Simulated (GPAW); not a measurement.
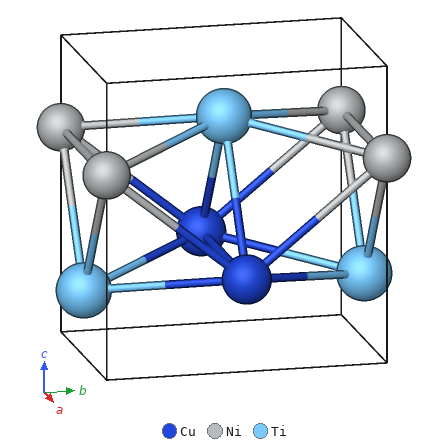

System: Ti₂CuNi, space group Pmm2 (No. 25). The picture shows the conventional cell.

The given structure:
```
CELL_PARAMETERS angstrom
2.87372 0.00000 0.00000
0.00000 4.25110 0.00000
0.00000 0.00000 4.52262
ATOMIC_POSITIONS crystal
Cu 0.00000 0.50000 0.31010
Ni 0.00000 0.00000 0.68951
Ti 0.50000 0.50000 0.77934
Ti 0.50000 0.00000 0.22105
```

Method: PAW DFT in plane waves, on a grid or in atomic orbitals, collinear spins; energies at scaled volumes of the given cell, shape and fractions fixed, counted from the fit's minimum, third-order Birch-Murnaghan fit (GPAW 26.7.0). Level: LDA, collinear spin.

k mesh 6×4×4; occupations Fermi–Dirac; smearing width 0.05 eV; potentials GPAW PAW data sets (gpaw data 1.2.1); wave cutoff 600 eV; program settings basis pw.

Predict the energy against volume. The volume takes the values 12.98, 13.26, 13.54, 13.81, 14.09, 14.37, 14.64 Å³/atom.

A third-order Birch–Murnaghan fit gives V0 = 13.07 Å³/atom, B0 = 176 GPa and B′ = 4.4. The energy rises from 0.29 meV/atom at volume 12.98 Å³/atom to 85.04 meV/atom at 14.64 Å³/atom.

```tsv
volume (Å³/atom)	energy (meV/atom)
12.98	0.29
13.26	1.53
13.54	8.71
13.81	21.21
14.09	38.37
14.37	59.86
14.64	85.04
```

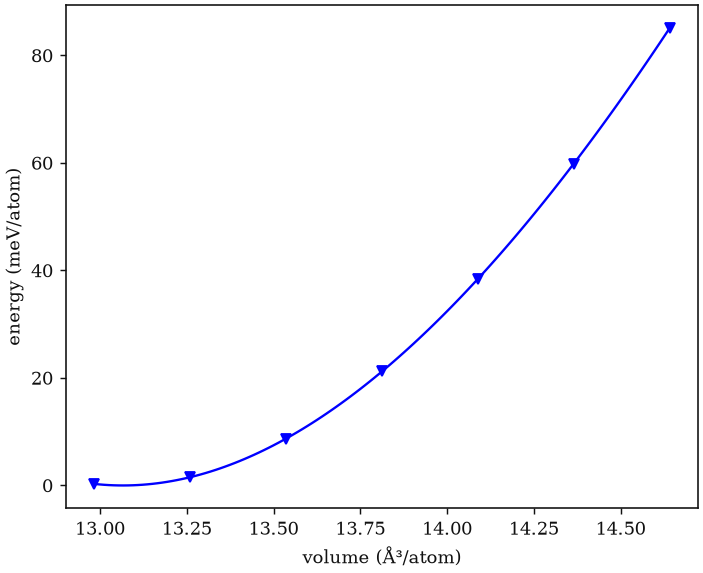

Note: coarse k mesh; nickel data set pressure off other codes; shape and atomic fractions are frozen while scaling, which makes layered, chain and framework solids too stiff.

Timing: the LDA equation of state behind this (4 atoms in its input) took 30 min of wall time on one thread of Arm Neoverse V1. The host was shared with other jobs, which can slow a run.
